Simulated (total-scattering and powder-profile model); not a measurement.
# How far must one measure? G(r) of MnBiS₂Br and the range of Q

MnBiS₂Br (space group C2/m, No. 12); a = 12.768 Å, b = 3.943 Å, c = 9.528 Å and β = 91.5° (computed by DFT). G(r) was computed from the structure for X-rays, with the data cut at Q = 12 and 16 Å⁻¹.

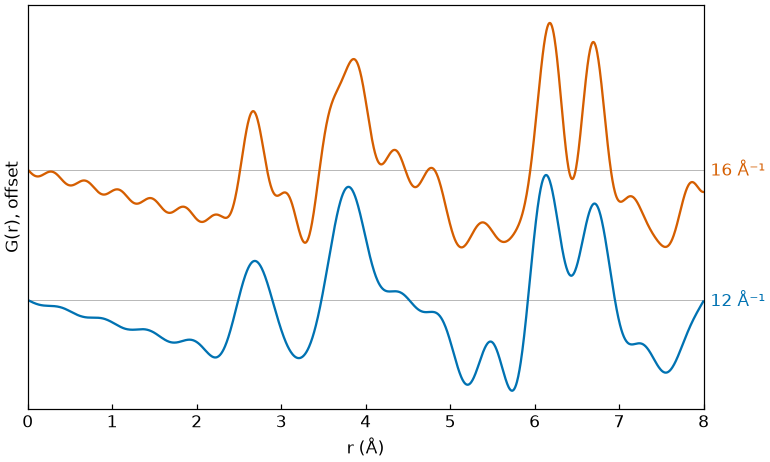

Two distances can be told apart only if they differ by about π/Q_max, which is 0.26 Å at 12 Å⁻¹ and 0.20 Å at 16 Å⁻¹. Thermal motion sets another limit: the pairs at the first distance alone give a peak about 0.29 Å wide, however far the data go. The cut also leaves ripples around every peak, with a period of about 2π/Q_max, 0.52 Å in the lowest curve. They are no distances, though they look like small peaks. Whether MnBiS₂Br takes this structure at room conditions isn't tested here.
